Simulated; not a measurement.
# How the atoms sit in Hg₂F₂

Hg₂F₂, tetragonal, space group I4/mmm (No. 139); a = 3.537 Å and c = 10.883 Å. Cell and atoms were relaxed with LDA.

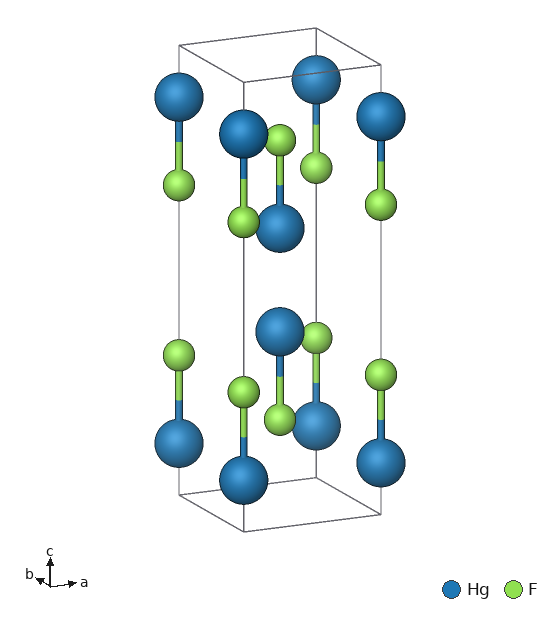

The frame is the conventional cell.

Each Hg has one F neighbour, 2.13 Å away. Each F is bound to one Hg. The bonds drawn end within small groups of atoms, which aren't bound to one another.

The conventional cell holds 4 formula units in 136.2 Å³, which makes a density of 10.71 g/cm³. Whether Hg₂F₂ takes this structure at room conditions isn't tested here.

The run (cell relaxation, LDA, HgF, 4 atoms, k-mesh 10×10×10, cutoff 420 eV) took 82 s on 1 thread of Arm Neoverse V1, shared host.
